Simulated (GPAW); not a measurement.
## O K-edge XANES of HgO (P3_121)

Aim: the near-edge shape at the O K edge of HgO (P3_121), and what the core hole does to it.

Calculated with GPAW 26.7.0; X-ray absorption from dipole matrix elements to empty bands, plane-wave PAW LDA, without spin-orbit coupling.

## Step 1: The structure

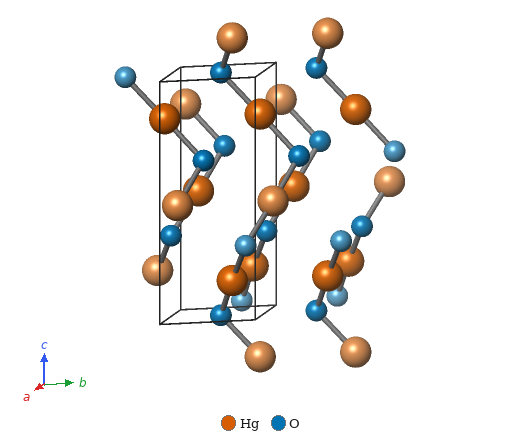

Start, viewed slightly off an axis; mercury orange, oxygen blue. 1×2×1 cells are drawn. Some periodic images of atoms are drawn too.

Coordinates:

```xyz
6
Lattice="3.6150 0.0000 0.0000 -1.8075 3.1307 0.0000 0.0000 0.0000 8.8354" Properties=species:S:1:pos:R:3 pbc="T T T"
Hg    2.7464    0.0000    7.3628
Hg   -1.3732    2.3785    1.4726
Hg    0.4343    0.7522    4.4177
O     1.6607    0.0000    2.9451
O    -0.8304    1.4382    5.8902
O     0.9771    1.6925    0.0000
```

## Step 2: Ground state of the crystal

The ground state comes first: it tells whether the system has a gap, which decides how the excited electron is treated.

scf.py

```python
import numpy as np
from ase import Atoms
from ase.parallel import parprint, paropen
from gpaw import GPAW, PW, FermiDirac, Mixer, MixerDif, setup_paths
from gpaw.test import gen
setup_paths.insert(0, '.')
gen('O', name='nch1s', xcname='LDA', corehole=(1, 0, 0), write_xml=True)
from gpaw.mpi import world
world.barrier()

atoms = Atoms('Hg3O3',
    cell=[[3.61498626, 0, 0],
     [-1.80749313, 3.13066994, 0],
     [0, 0, 8.83536763]],
    scaled_positions=[[0.7597277, 0, 0.83333333],
     [0, 0.7597277, 0.16666667],
     [0.2402723, 0.2402723, 0.5],
     [0.45939356, 0, 0.33333333],
     [0, 0.45939356, 0.66666667],
     [0.54060644, 0.54060644, 0]],
    pbc=True)
atoms.calc = calc = GPAW(legacy_gpaw=True, mode=PW(500, force_complex_dtype=True), xc='LDA', setups={3: 'nch1s'},
    kpts={'size': (8, 8, 3), 'gamma': True}, occupations=FermiDirac(0.05),
    charge=0, mixer=Mixer(0.1, 5, 50), maxiter=150,
    convergence={'density': 0.0001, 'eigenstates': 1e-6}, txt='scf.txt')
energy = atoms.get_potential_energy() + calc.get_reference_energy()
ef = calc.get_fermi_level()
out = dict(energy=energy, fermi=ef, forces=atoms.get_forces().tolist())
parprint(f'all-electron energy {energy:.4f} eV, Fermi level {ef:.4f} eV')
ev = np.array([[calc.get_eigenvalues(k, s) for k in range(len(calc.get_ibz_k_points()))] for s in range(calc.get_number_of_spins())])
out['homo'], out['lumo'], out['counts'] = ev[ev < ef].max(), ev[ev > ef].min(), sorted(set((ev < ef).sum((0, 2)).tolist()))
out['filled'] = (ev[:, 0] < ef).sum(1).tolist()
import json
with paropen('out.json', 'w') as f:
    json.dump(out, f)
```

The run is started by

```sh
OMP_NUM_THREADS=1 mpirun -n 4 gpaw python scf.py
```

Numbers of over 12 decimals in the logs are rounded to 6 here.

The log of the run:

```text
Input parameters:
  convergence: {density: 0.0001,
                eigenstates: 1e-06}
  kpts: {gamma: True,
         size: (8, 8, 3)}
  maxiter: 150
  mixer: {backend: pulay,
          beta: 0.1,
          method: separate,
          nmaxold: 5,
          weight: 50}
  mode: {ecut: 500.0,
         force_complex_dtype: True,
         name: pw}
  occupations: {fixmagmom: False,
                name: fermi-dirac,
                width: 0.05}
  setups: {3: nch1s}

Initialize ...

[... PAW data sets ...]

Reference energy: -1604678.607443  # eV

Spin-paired calculation

[... convergence settings ...]
Symmetries present (total): 1
  [... symmetry matrices ...]

192 k-points: 8 x 8 x 3 Monkhorst-Pack grid + [1/16,1/16,0.000000]
98 k-points in the irreducible part of the Brillouin zone
       k-points in crystal coordinates                weights
   0:     0.00000000    0.00000000    0.00000000          1/192
   1:     0.00000000    0.00000000    0.33333333          2/192
   2:     0.00000000    0.12500000   -0.33333333          2/192
   3:     0.00000000    0.12500000    0.00000000          2/192
   4:     0.00000000    0.12500000    0.33333333          2/192
   5:     0.00000000    0.25000000   -0.33333333          2/192
   6:     0.00000000    0.25000000    0.00000000          2/192
   7:     0.00000000    0.25000000    0.33333333          2/192
   8:     0.00000000    0.37500000   -0.33333333          2/192
   9:     0.00000000    0.37500000    0.00000000          2/192
          ...
  97:     0.50000000    0.50000000    0.33333333          2/192

Wave functions: Plane wave expansion
  Cutoff energy: 500.000 eV
  Number of coefficients (min, max): 2520, 2577
  Pulay-stress correction: 0.000000 eV/Ang^3 (de/decut=0.000000)
  Using FFTW library
  Wavefunction extrapolation:
    Improved wavefunction reuse through dual PAW basis

Occupation numbers: Fermi-Dirac:
  width: 0.0500  # eV

Eigensolver
   Davidson(niter=2)

Densities:
  Coarse grid: 20*20*48 grid
  Fine grid: 40*40*96 grid
  Total Charge: 0.000000

Density mixing:
  Method: separate
  Backend: pulay
  Linear mixing parameter: 0.1
  old densities: 5
  Width of damping distribution: 1.1
  Damping of long wavelength oscillations: 50

[... Hamiltonian set-up ...]
Number of atoms: 6
Number of atomic orbitals: 48
Number of bands in calculation: 48
Number of valence electrons: 72
Bands to converge: occupied

... initialized

Initializing position-dependent things.

Density initialized from atomic densities
Creating initial wave functions:
  48 bands from LCAO basis set

                 Hg
         O

            Hg

         Hg    O

              O

Atomic positions and initial magnetic moments

Positions:
   0 Hg     2.746405    0.000000    7.362806    ( 0.0000,  0.0000,  0.0000)
   1 Hg    -1.373203    2.378457    1.472561    ( 0.0000,  0.0000,  0.0000)
   2 Hg     0.434291    0.752213    4.417684    ( 0.0000,  0.0000,  0.0000)
   3 O      1.660701    0.000000    2.945123    ( 0.0000,  0.0000,  0.0000)
   4 O     -0.830351    1.438210    5.890245    ( 0.0000,  0.0000,  0.0000)
   5 O      0.977142    1.692460    0.000000    ( 0.0000,  0.0000,  0.0000)

Unit cell:
           periodic     x           y           z      points  spacing
  1. axis:    yes    3.614986    0.000000    0.000000    20     0.1565
  2. axis:    yes   -1.807493    3.130670    0.000000    20     0.1565
  3. axis:    yes    0.000000    0.000000    8.835368    48     0.1841

  Lengths:   3.614986   3.614986   8.835368
  Angles:   90.000000  90.000000 120.000000

Effective grid spacing dv^(1/3) = 0.1733

iter:   1   -28.338356
iter:   2   -25.693526   -1.29  -1.14
iter:   3   -23.853629   -1.25  -1.26
iter:   4   -23.816002   -2.19  -1.56
iter:   5   -23.742017   -2.50  -1.82
iter:   6   -23.741980   -2.92  -2.42
iter:   7   -23.734891c  -3.37  -2.53
iter:   8   -23.733878c  -4.30  -2.90
iter:   9   -23.733236c  -4.71  -3.12
iter:  10   -23.733185c  -5.84  -3.46
iter:  11   -23.733201c  -6.48c -3.59
iter:  12   -23.733189c  -6.70c -3.63
iter:  13   -23.733172c  -6.44c -3.76
iter:  14   -23.733168c  -7.37c -3.99
iter:  15   -23.733165c  -7.24c -4.14c

Converged after 15 iterations.

Dipole moment: (0.000001, -0.000000, -0.000000) |e|*Ang

Energy contributions relative to reference atoms: (reference = -1604678.607443)

Kinetic:        +76.292346
Potential:      -61.809432
External:        +0.000000
XC:             -31.338795
Entropy (-ST):   -0.000001
Local:           -6.877284
SIC:             +0.000000
--------------------------
Free energy:    -23.733165
Extrapolated:   -23.733165

Showing only first 2 kpts
 Kpt  Band  Eigenvalues  Occupancy
  0    34      3.79216    2.00000
  0    35      3.79217    2.00000
  0    36      5.17050    0.00002
  0    37      7.26086    0.00000

  1    34      3.61948    2.00000
  1    35      3.89160    2.00000
  1    36      5.45634    0.00000
  1    37      6.28556    0.00000

Fermi level: 4.59077

Gap: 1.227 eV
Transition (v -> c):
  (s=0, k=5, n=35, [0.00, 0.25, -0.33]) -> (s=0, k=0, n=36, [0.00, 0.00, 0.00])
Direct/indirect transitions are different
Direct gap: 1.378 eV
Transition at: (s=0, k=0, n=35, [0.00, 0.00, 0.00])

Forces in eV/Ang:
  0 Hg    0.00503    0.00000   -0.00001
  1 Hg   -0.00251    0.00435    0.00001
  2 Hg   -0.00251   -0.00435   -0.00000
  3 O    -0.44981   -0.00002   -0.00001
  4 O     0.22488   -0.38956    0.00003
  5 O     0.22492    0.38959   -0.00002
Scalar-relativistic atomic LDA calculation for O (Oxygen, Z=8)
Core hole in 1s state (1s occupation: 2.0)
300 radial gridpoints.
|------------------------------------------------|
|------------------------------------------------|
[... the atom generator's iteration count ...]

Energy contributions:
-------------------------
Kinetic:      +74.266897
XC:            -7.772280
Potential:   -141.018865
-------------------------
Total:        -74.524248

state      eigenvalue         ekin         rmax
-----------------------------------------------
1s^2.0 :   -18.772897    28.821965        0.130
2s^2.0 :    -0.872866     3.204810        0.874
2p^4.0 :    -0.337925     2.553337        0.813
-----------------------------------------------
(units: Bohr and Hartree)

Generating PAW setup
Kinetic energy of the core from tauc = 57.689706
Cutoffs:
rc(s)=1.300
rc(p)=1.130
rc(d)=1.170
rc(vbar)=1.300
rc(comp)=1.260
rc(nct)=1.300

Kinetic energy of the core states: 57.643930
Charge: 0.0
Core electrons: 2.0
Valence electrons: 6.0
Pseudo-core charge: 0.000776
Shape function alpha=6.299
Pseudo-electron charge 5.666261
state    eigenvalue         norm
--------------------------------
2s(2) :    -0.872866     1.079797
*s    :     0.127134
2p(4) :    -0.337925     0.876472
*p    :     0.662075
*d    :     0.000000
--------------------------------

Diagonalizing with gridspacing h=0.050

state   all-electron     PAW
-------------------------------
2s:      -0.872866    -0.873954
2p:      -0.337925    -0.341740
*d:                    0.050276
*f:                    0.077289
-------------------------------
all-electron energy -1604702.3406 eV, Fermi level 4.5908 eV
```

Run time: 55 s. Hardware: 4 MPI ranks of Intel Xeon Platinum 8488C (Sapphire Rapids), shared host; peak memory 0.27 GiB.

The mesh shows a gap of 1.23 eV, so the hole is first treated in a charged cell, without the excited electron.

## Step 3: Spectrum without a core hole, O atom 4

Without a hole the spectrum is the empty density of states of the right symmetry on the absorber, weighted by matrix elements. It needs only the small cell and serves as the baseline. The data set with a hole of occupation 0 only carries the core orbital.

The absorber has 2 Hg at 2.06 Å (bent, 107°, site symmetry 2).

xas.py

```python
import numpy as np
from ase import Atoms
from ase.parallel import parprint, paropen
from gpaw import GPAW, PW, FermiDirac, Mixer, MixerDif, setup_paths
from gpaw.test import gen
setup_paths.insert(0, '.')
gen('O', name='nch1s', xcname='LDA', corehole=(1, 0, 0), write_xml=True)
from gpaw.mpi import world
world.barrier()

atoms = Atoms('Hg3O3',
    cell=[[3.61498626, 0, 0],
     [-1.80749313, 3.13066994, 0],
     [0, 0, 8.83536763]],
    scaled_positions=[[0.7597277, 0, 0.83333333],
     [0, 0.7597277, 0.16666667],
     [0.2402723, 0.2402723, 0.5],
     [0.45939356, 0, 0.33333333],
     [0, 0.45939356, 0.66666667],
     [0.54060644, 0.54060644, 0]],
    pbc=True)
atoms.calc = calc = GPAW(legacy_gpaw=True, mode=PW(500, force_complex_dtype=True), xc='LDA', setups={3: 'nch1s'},
    kpts={'size': (8, 8, 3), 'gamma': True}, occupations=FermiDirac(0.02),
    charge=0, mixer=Mixer(0.1, 5, 50), maxiter=150,
    convergence={'density': 0.0001, 'eigenstates': 1e-6}, txt='scf.txt')
energy = atoms.get_potential_energy() + calc.get_reference_energy()
ef = calc.get_fermi_level()
out = dict(energy=energy, fermi=ef, forces=atoms.get_forces().tolist())
parprint(f'all-electron energy {energy:.4f} eV, Fermi level {ef:.4f} eV')
ev = np.array([[calc.get_eigenvalues(k, s) for k in range(len(calc.get_ibz_k_points()))] for s in range(calc.get_number_of_spins())])
out['homo'], out['lumo'], out['counts'] = ev[ev < ef].max(), ev[ev > ef].min(), sorted(set((ev < ef).sum((0, 2)).tolist()))
out['filled'] = (ev[:, 0] < ef).sum(1).tolist()

from ase.units import Ha
from gpaw.xas import dipole_matrix_elements
nb = int(calc.get_number_of_electrons() / 2) + 63
top, nb = nb, nb + 8 + nb // 12
nscf = calc.fixed_density(kpts={'size': (5, 5, 2), 'gamma': True}, nbands=nb,
    convergence={'bands': top, 'eigenstates': 5e-3}, maxiter=60, txt='nscf.txt')
cell = atoms.cell.array
ops = [cell.T @ U.T @ np.linalg.inv(cell.T) for U in nscf.wfs.kd.symmetry.op_scc]
filled = [36]  # bands filled in the ground state, by spin
E = np.arange(-25, 34, 0.1)
fwhm = np.interp(E, [4, 25], [0.9, 3.5])
Y, X, zero, highest = 0, 0, 1e9, 1e9
for spin in range(nscf.get_number_of_spins()):
    wfs = nscf.wfs
    mine = wfs.bd.get_slice()  # this rank's bands
    A = dipole_matrix_elements(wfs.setups[3])
    eps = np.zeros((wfs.kd.nibzkpts, nb))
    d = np.zeros((3, A.shape[1], wfs.kd.nibzkpts, nb), complex)
    for kpt in wfs.kpt_u:
        if kpt.s == spin and 3 in kpt.P_ani:
            eps[kpt.k, mine] = kpt.eps_n * Ha
            d[:, :, kpt.k, mine] = (kpt.weight * wfs.nspins / 2) ** 0.5 * np.inner(A, kpt.P_ani[3])
    world.sum(eps)
    world.sum(d)
    T = np.einsum('amkn,bmkn->abkn', d, d.conj()).real
    T = sum(np.einsum('ai,ijkn,bj->abkn', R, T, R) for R in ops) / len(ops)
    empty = np.ones_like(eps, bool) & (np.arange(nb) >= filled[spin])
    zero, highest = min(zero, eps[empty].min()), min(highest, eps[:, top - 1].min())
    lines = [(eps, T, empty)] if spin == 0 else lines + [(eps, T, empty)]
for eps, T, empty in lines:
    f = np.einsum('aakn->akn', T).reshape(3, -1)
    x = eps.ravel() - zero
    w = np.interp(x, E, fwhm) / 2.35482
    g = np.exp(-0.5 * ((E[:, None] - x) / w) ** 2) / (w * (2 * np.pi) ** 0.5)
    Y = Y + (f * empty.ravel()) @ g.T
    X = X + (f * ~empty.ravel()) @ g.T
out.update(E=E.round(2).tolist(), xas=Y.tolist(), xes=X.tolist(), zero=zero, valid=highest - zero, nk=len(eps), nb=nb)
for i in range(0, len(E), 10):
    parprint(f'{E[i]:7.2f}', *(f'{v:10.3e}' for v in Y[:, i]))
import json
with paropen('out.json', 'w') as f:
    json.dump(out, f)
```

The run is started by

```sh
OMP_NUM_THREADS=1 mpirun -n 4 gpaw python xas.py
```

The log of the run:

```text
Input parameters:
  convergence: {density: 0.0001,
                eigenstates: 1e-06}
  kpts: {gamma: True,
         size: (8, 8, 3)}
  maxiter: 150
  mixer: {backend: pulay,
          beta: 0.1,
          method: separate,
          nmaxold: 5,
          weight: 50}
  mode: {ecut: 500.0,
         force_complex_dtype: True,
         name: pw}
  occupations: {fixmagmom: False,
                name: fermi-dirac,
[...]
*p    :     0.662075
*d    :     0.000000
--------------------------------

Diagonalizing with gridspacing h=0.050

state   all-electron     PAW
-------------------------------
2s:      -0.872866    -0.873954
2p:      -0.337925    -0.341740
*d:                    0.050276
*f:                    0.077289
-------------------------------
all-electron energy -1604702.3406 eV, Fermi level 4.4355 eV
[...]
32.00  4.330e-05  4.693e-05  5.573e-05
  33.00  4.245e-05  4.550e-05  6.154e-05
[key lines of the parts left out:]
Converged after 15 iterations.
Dipole moment: (0.000001, -0.000000, -0.000000) |e|*Ang
Free energy:    -23.733165
Fermi level: 4.43550
```

The job ended after 59 s (4 MPI ranks; peak memory 0.35 GiB).

The O K spectrum, O atom 4, no core hole (energy from the lowest empty level; intensity scaled to a mean of 1 over the first 20 eV; polarised curves are means over the symmetry-equivalent atoms):

```csv
E (eV),isotropic,ε ⊥ c,ε ∥ c
-2.0,0.00,0.00,0.00
-0.5,0.06,0.09,0.00
1.0,1.00,1.01,0.99
2.5,2.37,2.05,3.01
4.0,2.25,1.81,3.13
5.5,1.57,1.61,1.49
7.0,1.04,1.00,1.14
8.5,0.52,0.51,0.55
10.0,0.51,0.50,0.52
11.5,0.56,0.41,0.87
13.0,0.54,0.44,0.74
14.5,0.53,0.48,0.63
16.0,0.54,0.57,0.50
17.5,0.69,0.78,0.50
19.0,0.82,0.89,0.66
20.5,1.05,1.17,0.82
22.0,1.29,1.42,1.03
23.5,1.05,1.09,0.97
25.0,0.66,0.64,0.69
26.5,0.51,0.48,0.58
28.0,0.50,0.46,0.57
29.5,0.50,0.48,0.56
31.0,0.53,0.50,0.58
```

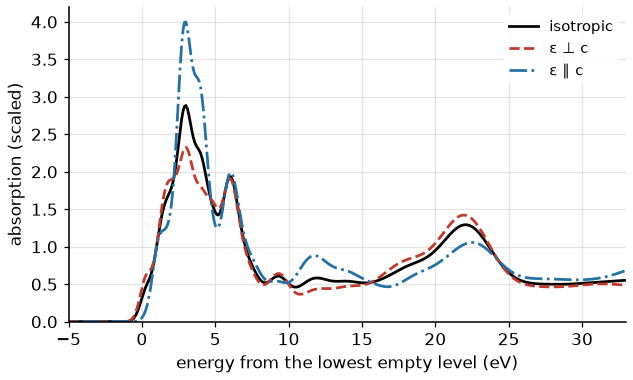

The O K edge, O atom 4, no core hole: main maxima at 3.0, 6.0 and 22.1 eV.

Main maxima below 24 eV (height): 3.0 eV (2.88), 6.0 eV (1.94), 9.3 eV (0.61), 11.9 eV (0.58) and 22.1 eV (1.29). A K edge sees empty p states on the absorber.

The same matrix elements for filled bands give the O K emission of O atom 4 (ground-state approximation; energy from the lowest empty level, largest value 1):

```csv
E (eV),emission
-24.0,0.00
-22.5,0.00
-21.0,0.00
-19.5,0.00
-18.0,0.01
-16.5,0.00
-15.0,0.00
-13.5,0.00
-12.0,0.00
-10.5,0.00
-9.0,0.05
-7.5,0.28
-6.0,0.05
-4.5,0.41
-3.0,0.84
-1.5,0.80
0.0,0.00
1.5,0.00
3.0,0.00
```

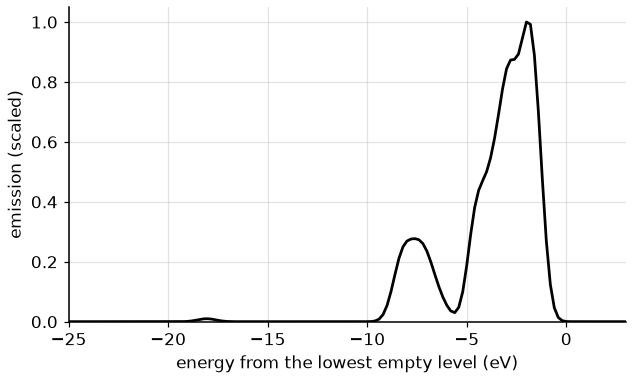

X-ray emission from the filled bands.

Emission maxima: -7.6 eV (0.28) and -2.0 eV (1.00).

## Step 4: Supercell without a hole, the energy reference

The photon energy needs a difference of total energies, so the cell and mesh of the coming hole run are first run without a hole.

scf.py, as its differences from that of step 2:

```diff
@@ -10,15 +10,27 @@
 
-atoms = Atoms('Hg3O3',
-    cell=[[3.61498626, 0, 0],
-     [-1.80749313, 3.13066994, 0],
-     [0, 0, 8.83536763]],
-    scaled_positions=[[0.7597277, 0, 0.83333333],
-     [0, 0.7597277, 0.16666667],
-     [0.2402723, 0.2402723, 0.5],
-     [0.45939356, 0, 0.33333333],
-     [0, 0.45939356, 0.66666667],
-     [0.54060644, 0.54060644, 0]],
+atoms = Atoms('Hg9O9',
+    cell=[[5.42247939, 3.13066994, 0],
+     [5.42247939, -3.13066994, 0],
+     [0, 0, -8.83536763]],
+    scaled_positions=[[0.25324257, 0.25324257, 0.16666667],
+     [0.5865759, 0.5865759, 0.16666667],
+     [0.91990923, 0.91990923, 0.16666667],
+     [0.25324257, 0.49351487, 0.83333333],
+     [0.5865759, 0.8268482, 0.83333333],
+     [0.91990923, 0.16018153, 0.83333333],
+     [0.16018153, 0.91990923, 0.5],
+     [0.49351487, 0.25324257, 0.5],
+     [0.8268482, 0.5865759, 0.5],
+     [0.15313119, 0.15313119, 0.66666667],
+     [0.48646452, 0.48646452, 0.66666667],
+     [0.81979785, 0.81979785, 0.66666667],
+     [0.15313119, 0.69373763, 0.33333333],
+     [0.48646452, 0.02707096, 0.33333333],
+     [0.81979785, 0.36040429, 0.33333333],
+     [0.36040429, 0.81979785, 0],
+     [0.69373763, 0.15313119, 0],
+     [0.02707096, 0.48646452, 0]],
     pbc=True)
-atoms.calc = calc = GPAW(legacy_gpaw=True, mode=PW(500, force_complex_dtype=True), xc='LDA', setups={3: 'nch1s'},
-    kpts={'size': (8, 8, 3), 'gamma': True}, occupations=FermiDirac(0.05),
+atoms.calc = calc = GPAW(legacy_gpaw=True, mode=PW(500, force_complex_dtype=True), xc='LDA', setups={9: 'nch1s'},
+    kpts={'size': (2, 2, 2), 'gamma': True}, occupations=FermiDirac(0.02),
     charge=0, mixer=Mixer(0.1, 5, 50), maxiter=150,
```

The run is started by

```sh
OMP_NUM_THREADS=1 mpirun -n 4 gpaw python scf.py
```

The log of the run:

```text
Input parameters:
  convergence: {density: 0.0001,
                eigenstates: 1e-06}
  kpts: {gamma: True,
         size: (2, 2, 2)}
  maxiter: 150
  mixer: {backend: pulay,
          beta: 0.1,
          method: separate,
          nmaxold: 5,
          weight: 50}
  mode: {ecut: 500.0,
         force_complex_dtype: True,
         name: pw}
  occupations: {fixmagmom: False,
                name: fermi-dirac,
[...]
2s(2) :    -0.872866     1.079797
*s    :     0.127134
2p(4) :    -0.337925     0.876472
*p    :     0.662075
*d    :     0.000000
--------------------------------

Diagonalizing with gridspacing h=0.050

state   all-electron     PAW
-------------------------------
2s:      -0.872866    -0.873954
2p:      -0.337925    -0.341740
*d:                    0.050276
*f:                    0.077289
-------------------------------
all-electron energy -4814107.0191 eV, Fermi level 4.3852 eV
[key lines of the parts left out:]
Converged after 15 iterations.
Dipole moment: (13.981398, -0.000000, 0.000001) |e|*Ang
Free energy:    -71.196761
Fermi level: 4.38517
```

The job ended after 63 s (4 MPI ranks; peak memory 0.41 GiB).

Reference energy: -4814107.019 eV with the cores included.

(Continued in part 2 of 3.)

[Banner, clock and machine lines of the logs are left out without a mark of their own.]

[Logs are printed without paths, hosts, clocks, repeated set-up lines and the standing remarks that a program may print on its own settings, such as how far it seeks lower states.]

[Hosts, paths, dates, database ids (printed as entryN), source tags and the programs' standing remarks are cut or masked in the printed files.]

[Lists of maxima count a maximum above −3 eV only where it reaches 4 % of the highest in the window and stands out from its surroundings by 2 % of it (1.5 % where it reaches 55 %); shoulders and weaker maxima are passed over, and of the rest the first, up to two pre-edge ones and the few strongest are named.]
